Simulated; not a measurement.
# Electron bands of HgSe, by element

HgSe in the cubic space group F4̄3m, a = 6.078 Å. Calculated with the PBE functional and spin–orbit coupling (a plane-wave cutoff of 600 eV and 18 × 18 × 18 k-points). The size of the dots shows how much of each state lies on each element, as shares of the weight projected on atoms.

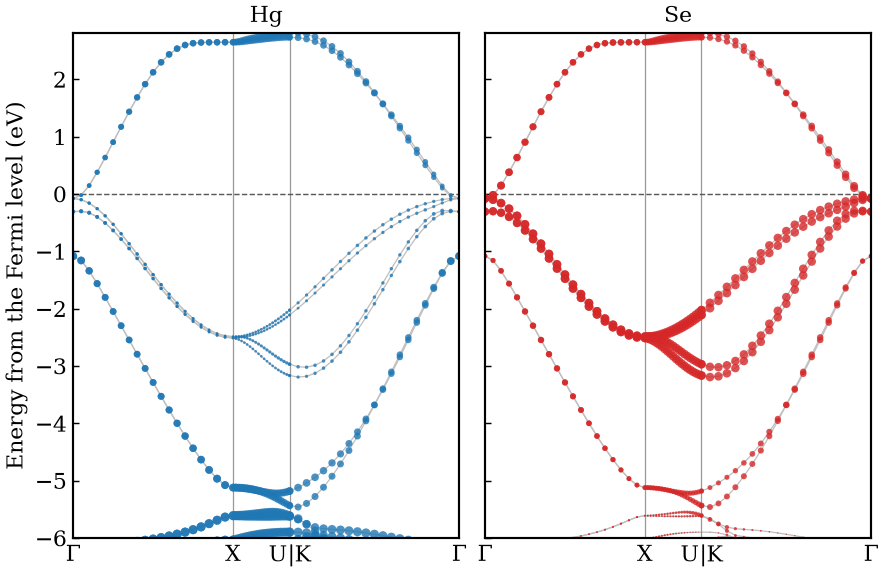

Within 0.3 eV of the Fermi level the states on these lines have 84 % of their weight on Se and 16 % on Hg.

Run time: 50 s on 4 threads of AMD EPYC 7R43 (Zen 3), shared host (SCF and bands, PBE, spin-orbit, HgSe, 2 atoms, k-mesh 18×18×18, cutoff 600 eV).
